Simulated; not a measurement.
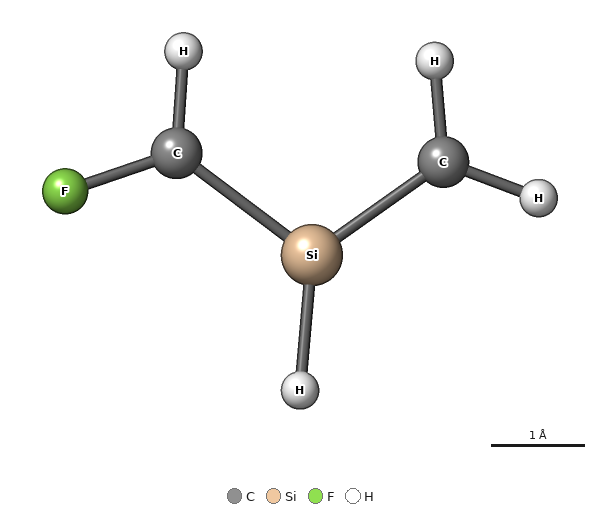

**Figure 1.** The starting structure (ball-and-stick view, seen on its broad side).

**C2H4FSi (charge +1): geometry relaxation**

System: C2H4FSi, charge +1.
Method: RKS PBE0-D4/def2-TZVP.

## The input
```yaml
crystal:
  periodic: [false, false, false]
  atoms:
    - {symbol: C, position_ang: [-0.453948, 1.436581, 0.189269]}
    - {symbol: C, position_ang: [0.167896, -1.398104, 0.092505]}
    - {symbol: Si, position_ang: [0.561036, 0.244803, -0.622541]}
    - {symbol: F, position_ang: [0.739857, -2.493632, -0.269756]}
    - {symbol: H, position_ang: [-0.431290, 2.519566, -0.030156]}
    - {symbol: H, position_ang: [-1.171713, 1.131473, 0.972302]}
    - {symbol: H, position_ang: [1.583402, 0.405942, -1.685017]}
    - {symbol: H, position_ang: [-0.596191, -1.540320, 0.889946]}
basis:
  gaussian: {orbitals: def2-TZVP}
total_charge: 1
hamiltonian: {xc: pbe0, dispersion: d4}
relax: {f_tol: 0.005, max_steps: 200}
```

Launched with:
```bash
dft run in.yaml --threads 2 --pin off --events-out ev --progress --plain --max-ram 4352MiB
```

## Log
```
Functional definition: PBE0
  name "PBE0"
  cite "Adamo & Barone, J. Chem. Phys. 110, 6158 (1999) doi:10.1063/1.478522"
  cite "Perdew, Burke & Ernzerhof, Phys. Rev. Lett. 77, 3865 (1996) doi:10.1103/PhysRevLett.77.3865"
  parent pbe
  parameter a = 0.25
  parameter kappa = 0.804
  parameter beta = 0.06672455060314922
  exchange = (1 - a)*pbe_x(kappa = kappa, mu = beta*pi^2/3) + a*exact_x
  correlation = pbe_c(beta = beta)
960 factors; their error is unknown
mean field evaluation 1: about -12706.8162 eV, gradient 6.8e1 eV
mean field evaluation 2: about -12697.7572 eV, gradient 8.8e1 eV
mean field evaluation 4: about -12715.0460 eV, gradient 1.9e1 eV
mean field evaluation 8: about -12716.1600 eV, gradient 1.0e-1 eV
mean field evaluation 16: about -12716.1956 eV, gradient 3.7e-3 eV
mean field -12716.19563539 eV, -467.3115702536 hartree, gradient 7.0e-5 eV, S^2 0.000000; 0 other end points of the search recorded, 0 dependent functions left out
the calculation of the forces begins
reference -12716.19566363 eV, -467.3115712914 hartree; 19, 19 occupied and 135, 135 virtual orbitals, 960 factors
relax step   1: F+E_penalty+E_count = -12716.29823306 eV  Δ(F+E_penalty+E_count) = +0.000e0 eV  max|allowed force component| = 6.550e-1 eV/Å  Δτ_max = 0.0000 Å  (30 SCF iters, accepted)
these checks for a lower state are left out or cut short: starts, cluster_reference, orbital_swaps, neighbouring_geometries, increment
960 factors; their error is unknown
mean field -12716.23302887 eV, -467.3129444386 hartree, gradient 1.2e-5 eV, S^2 0.000000; 0 other end points of the search recorded, 0 dependent functions left out
the calculation of the forces begins
reference -12716.23305699 eV, -467.3129454720 hartree; 19, 19 occupied and 135, 135 virtual orbitals, 960 factors
relax step   2: F+E_penalty+E_count = -12716.33625138 eV  Δ(F+E_penalty+E_count) = -3.802e-2 eV  max|allowed force component| = 1.940e-1 eV/Å  Δτ_max = 0.0406 Å  (34 SCF iters, accepted)
these checks for a lower state are left out or cut short: starts, cluster_reference, orbital_swaps, neighbouring_geometries, increment
960 factors; their error is unknown
mean field evaluation 32: about -12716.2378 eV, gradient 1.1e-5 eV
mean field -12716.23779948 eV, -467.3131197554 hartree, gradient 1.2e-5 eV, S^2 0.000000; 0 other end points of the search recorded, 0 dependent functions left out
the calculation of the forces begins
reference -12716.23782752 eV, -467.3131207859 hartree; 19, 19 occupied and 135, 135 virtual orbitals, 960 factors
relax step   3: F+E_penalty+E_count = -12716.34134407 eV  Δ(F+E_penalty+E_count) = -5.093e-3 eV  max|allowed force component| = 6.745e-2 eV/Å  Δτ_max = 0.0261 Å  (33 SCF iters, accepted)
these checks for a lower state are left out or cut short: starts, cluster_reference, orbital_swaps, neighbouring_geometries, increment
960 factors; their error is unknown
mean field -12716.23797216 eV, -467.3131261011 hartree, gradient 1.2e-5 eV, S^2 0.000000; 0 other end points of the search recorded, 0 dependent functions left out
the calculation of the forces begins
reference -12716.23800019 eV, -467.3131271313 hartree; 19, 19 occupied and 135, 135 virtual orbitals, 960 factors
relax step   4: F+E_penalty+E_count = -12716.34154170 eV  Δ(F+E_penalty+E_count) = -1.976e-4 eV  max|allowed force component| = 7.536e-2 eV/Å  Δτ_max = 0.0059 Å  (34 SCF iters, accepted)
these checks for a lower state are left out or cut short: starts, cluster_reference, orbital_swaps, neighbouring_geometries, increment
960 factors; their error is unknown
mean field -12716.23261401 eV, -467.3129291928 hartree, gradient 1.2e-5 eV, S^2 0.000000; 0 other end points of the search recorded, 0 dependent functions left out
the calculation of the forces begins
reference -12716.23264194 eV, -467.3129302193 hartree; 19, 19 occupied and 135, 135 virtual orbitals, 960 factors
relax step   5: F+E_penalty+E_count = -12716.33645859 eV  Δ(F+E_penalty+E_count) = +5.083e-3 eV  max|allowed force component| = 2.281e-1 eV/Å  Δτ_max = 0.0526 Å  (33 SCF iters, rejected (line search))
these checks for a lower state are left out or cut short: starts, cluster_reference, orbital_swaps, neighbouring_geometries, increment
960 factors; their error is unknown
mean field -12716.23797422 eV, -467.3131261769 hartree, gradient 1.1e-5 eV, S^2 0.000000; 0 other end points of the search recorded, 0 dependent functions left out
the calculation of the forces begins
reference -12716.23800220 eV, -467.3131272050 hartree; 19, 19 occupied and 135, 135 virtual orbitals, 960 factors
relax step   6: F+E_penalty+E_count = -12716.34159342 eV  Δ(F+E_penalty+E_count) = -5.172e-5 eV  max|allowed force component| = 7.184e-2 eV/Å  Δτ_max = 0.0263 Å  (33 SCF iters, accepted)
these checks for a lower state are left out or cut short: starts, cluster_reference, orbital_swaps, neighbouring_geometries, increment
960 factors; their error is unknown
mean field -12716.23863183 eV, -467.3131503437 hartree, gradient 1.1e-5 eV, S^2 0.000000; 0 other end points of the search recorded, 0 dependent functions left out
the calculation of the forces begins
reference -12716.23865983 eV, -467.3131513725 hartree; 19, 19 occupied and 135, 135 virtual orbitals, 960 factors
relax step   7: F+E_penalty+E_count = -12716.34229931 eV  Δ(F+E_penalty+E_count) = -7.059e-4 eV  max|allowed force component| = 5.820e-3 eV/Å  Δτ_max = 0.0183 Å  (34 SCF iters, accepted)
these checks for a lower state are left out or cut short: starts, cluster_reference, orbital_swaps, neighbouring_geometries, increment
960 factors; their error is unknown
mean field evaluation 64: about -12716.2385 eV, gradient 3.5e-1 eV
mean field -12716.23865173 eV, -467.3131510751 hartree, gradient 1.1e-5 eV, S^2 0.000000; 0 other end points of the search recorded, 0 dependent functions left out
the calculation of the forces begins
reference -12716.23867973 eV, -467.3131521040 hartree; 19, 19 occupied and 135, 135 virtual orbitals, 960 factors
relax step   8: F+E_penalty+E_count = -12716.34232064 eV  Δ(F+E_penalty+E_count) = -2.133e-5 eV  max|allowed force component| = 2.619e-3 eV/Å  Δτ_max = 0.0053 Å  (33 SCF iters, accepted)
```

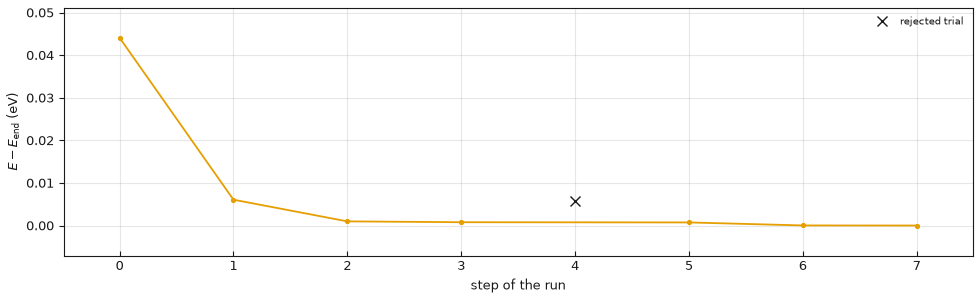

**Figure 2.** Progress of the relaxation, step by step (the first geometry is step 0 here and step 1 in the log).

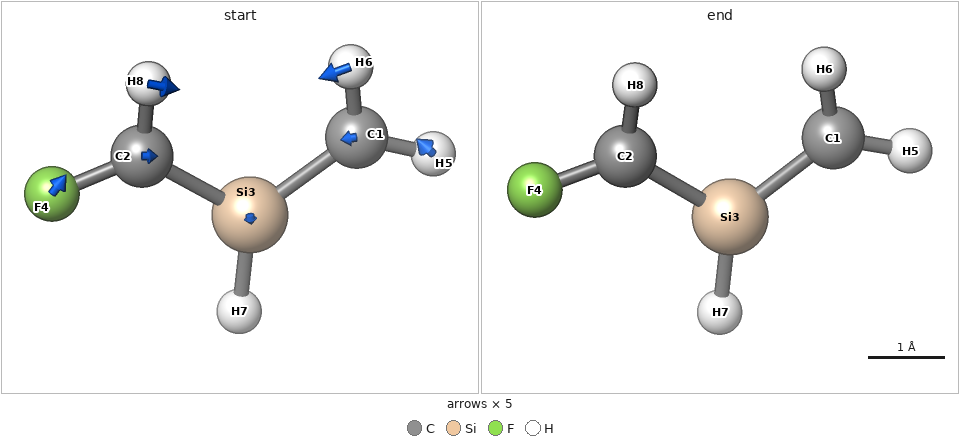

**Figure 3.** Before (left) and after (right) the relaxation, at one scale (ball-and-stick view, seen at a tilt). The blue arrows give the displacements, magnified 5 times. After 7 geometry steps the energy has fallen by 0.044 eV. The largest force component goes from 0.65 to 0.0026 eV/Å. The line search rejected the trial step at point 4 (counted from 0) and went back. The largest move after the best rigid fit is that of H6, 0.093 Å. By element the largest moves are H 0.093 Å, F 0.067 Å, C 0.046 Å, Si 0.030 Å. Among the contacts that change: C1–Si3 1.763 → 1.739 Å, C1–H5 1.105 → 1.087 Å, C2–Si3 1.834 → 1.816 Å, Si3–H7 1.483 → 1.466 Å. Among the angles that change: C1–Si3–C2 107.6° → 104.6°. (Atoms are counted from 1 in the order of the input.)

```
960 factors; their error is unknown
mean field -12716.23865173 eV, -467.3131510751 hartree, gradient 1.2e-5 eV, S^2 0.000000; 1 other end points of the search recorded, 0 dependent functions left out
the calculation of the forces begins
reference -12716.23867973 eV, -467.3131521040 hartree; 19, 19 occupied and 135, 135 virtual orbitals, 960 factors
Total energy: -12716.34234864 eV, -467.3169618661 hartree
Atom 0 at    -0.441340     1.392722     0.184567 Å, force     0.000721     0.000472    -0.001062 eV/Å
Atom 1 at     0.161644    -1.353583     0.091120 Å, force    -0.001154    -0.000962     0.002619 eV/Å
Atom 2 at     0.582383     0.254543    -0.640947 Å, force     0.000653     0.001101    -0.000520 eV/Å
Atom 3 at     0.691430    -2.465652    -0.232190 Å, force     0.000283    -0.001053    -0.001304 eV/Å
Atom 4 at    -0.457621     2.463783     0.001901 Å, force    -0.000510    -0.000863     0.000057 eV/Å
Atom 5 at    -1.133423     1.050327     0.949651 Å, force    -0.000590     0.000423     0.000820 eV/Å
Atom 6 at     1.591224     0.414618    -1.693109 Å, force    -0.000389    -0.000171     0.000645 eV/Å
Atom 7 at    -0.595248    -1.450450     0.875560 Å, force     0.000986     0.001052    -0.001255 eV/Å
Dipole moment:    -0.173682     0.422405     0.095054 e Å
```

## Trajectory as extended XYZ (Å, eV, eV/Å), 8 frames, from step=1 to step=8
```
8
Properties=species:S:1:pos:R:3:forces:R:3 step=1 energy=-12716.29823
C    -0.4539    1.4366    0.1893   -0.0166  -0.1139   0.0383
C     0.1679   -1.3981    0.0925   -0.0562  -0.2149   0.0998
Si    0.5610    0.2448   -0.6225   -0.1706   0.1209   0.1607
F     0.7399   -2.4936   -0.2698   -0.3644   0.6550   0.2365
H    -0.4313    2.5196   -0.0302   -0.0132  -0.6046   0.1213
H    -1.1717    1.1315    0.9723    0.3951   0.1644  -0.4308
H     1.5834    0.4059   -1.6850   -0.2199  -0.0372   0.2277
H    -0.5962   -1.5403    0.8899    0.4459   0.0303  -0.4536
8
Properties=species:S:1:pos:R:3:forces:R:3 step=2 energy=-12716.33625
C    -0.4481    1.4131    0.1885    0.0742  -0.0979  -0.0670
C     0.1616   -1.3731    0.0949    0.0488  -0.0711  -0.0380
Si    0.5700    0.2490   -0.6296   -0.1552   0.0802   0.1491
F     0.7181   -2.4695   -0.2568   -0.1341   0.1940   0.0977
H    -0.4383    2.4845   -0.0200   -0.0191  -0.1584   0.0511
H    -1.1532    1.0976    0.9599    0.1128   0.0412  -0.1181
H     1.5825    0.4089   -1.6836   -0.0519  -0.0157   0.0550
H    -0.5935   -1.5042    0.8831    0.1246   0.0277  -0.1297
8
Properties=species:S:1:pos:R:3:forces:R:3 step=3 energy=-12716.34134
C    -0.4482    1.3995    0.1827    0.0675   0.0092   0.0112
C     0.1597   -1.3604    0.0927    0.0496  -0.0361  -0.0342
Si    0.5735    0.2522   -0.6328   -0.0239   0.0166   0.0065
F     0.7062   -2.4611   -0.2457   -0.0244   0.0026   0.0224
H    -0.4433    2.4690   -0.0100   -0.0336   0.0056   0.0016
H    -1.1398    1.0758    0.9556   -0.0216  -0.0111  -0.0062
H     1.5836    0.4099   -1.6835    0.0032  -0.0014  -0.0086
H    -0.5927   -1.4787    0.8776   -0.0168   0.0146   0.0073
8
Properties=species:S:1:pos:R:3:forces:R:3 step=4 energy=-12716.34154
C    -0.4482    1.3977    0.1820    0.0754   0.0058   0.0151
C     0.1596   -1.3591    0.0923    0.0454  -0.0145  -0.0330
Si    0.5756    0.2528   -0.6348   -0.0303   0.0090   0.0120
F     0.7032   -2.4619   -0.2427   -0.0182  -0.0051   0.0178
H    -0.4455    2.4677   -0.0073   -0.0338   0.0061  -0.0027
H    -1.1380    1.0706    0.9551   -0.0230  -0.0103  -0.0088
H     1.5857    0.4114   -1.6856   -0.0002  -0.0024  -0.0055
H    -0.5933   -1.4728    0.8775   -0.0153   0.0114   0.0051
8
Properties=species:S:1:pos:R:3:forces:R:3 step=5 energy=-12716.33646 accepted=F
C    -0.4199    1.3854    0.2019   -0.2281   0.0152  -0.1841
C     0.1637   -1.3450    0.0918   -0.0003   0.0787   0.0090
Si    0.5952    0.2586   -0.6459    0.0416  -0.0517   0.0267
F     0.6706   -2.4678   -0.2235    0.0272  -0.0590  -0.0375
H    -0.4792    2.4521    0.0032    0.0878   0.0151   0.0724
H    -1.1326    1.0227    0.9381    0.0651   0.0134   0.0749
H     1.5974    0.4205   -1.7038    0.0154   0.0036   0.0099
H    -0.5961   -1.4203    0.8748   -0.0086  -0.0154   0.0288
8
Properties=species:S:1:pos:R:3:forces:R:3 step=6 energy=-12716.34159
C    -0.4401    1.3974    0.1871   -0.0238  -0.0129  -0.0095
C     0.1630   -1.3538    0.0875   -0.0470  -0.0718   0.0627
Si    0.5716    0.2552   -0.6474    0.0452  -0.0053  -0.0338
F     0.7096   -2.4637   -0.2173    0.0036   0.0515  -0.0286
H    -0.4507    2.4699    0.0130    0.0177   0.0001  -0.0040
H    -1.1352    1.0548    0.9492   -0.0018  -0.0075   0.0057
H     1.5852    0.4037   -1.6967   -0.0024   0.0243   0.0026
H    -0.6043   -1.4572    0.8611    0.0086   0.0216   0.0049
8
Properties=species:S:1:pos:R:3:forces:R:3 step=7 energy=-12716.34230
C    -0.4414    1.3929    0.1848    0.0024  -0.0017  -0.0004
C     0.1617   -1.3536    0.0911   -0.0028  -0.0001  -0.0058
Si    0.5797    0.2542   -0.6433    0.0021  -0.0015   0.0017
F     0.6954   -2.4648   -0.2289   -0.0009   0.0010   0.0014
H    -0.4540    2.4646    0.0055   -0.0026   0.0009  -0.0017
H    -1.1352    1.0503    0.9483    0.0008   0.0006   0.0009
H     1.5898    0.4136   -1.6944   -0.0002   0.0016   0.0011
H    -0.5971   -1.4509    0.8736    0.0012  -0.0009   0.0028
8
Properties=species:S:1:pos:R:3:forces:R:3 step=8 energy=-12716.34232
C    -0.4413    1.3927    0.1846    0.0007   0.0005  -0.0011
C     0.1616   -1.3536    0.0911   -0.0012  -0.0010   0.0026
Si    0.5824    0.2545   -0.6409    0.0007   0.0011  -0.0005
F     0.6914   -2.4657   -0.2322    0.0003  -0.0011  -0.0013
H    -0.4576    2.4638    0.0019   -0.0005  -0.0009   0.0001
H    -1.1334    1.0503    0.9497   -0.0006   0.0004   0.0008
H     1.5912    0.4146   -1.6931   -0.0004  -0.0002   0.0006
H    -0.5952   -1.4505    0.8756    0.0010   0.0011  -0.0013
```

## Summary

```tsv
quantity	value
outcome	converged
total energy	−12716.3423 eV
mean-field energy	−12716.2387 eV
dispersion energy	−0.1037 eV
SCF solution under orbital rotations	stable
largest force (length of the vector) at the end	0.003 eV/Å
hardware	2 threads of AMD EPYC, 23 GiB of memory available, shared host
wall time	20 s (CPU time 37 s)
peak memory	0.32 GiB
```
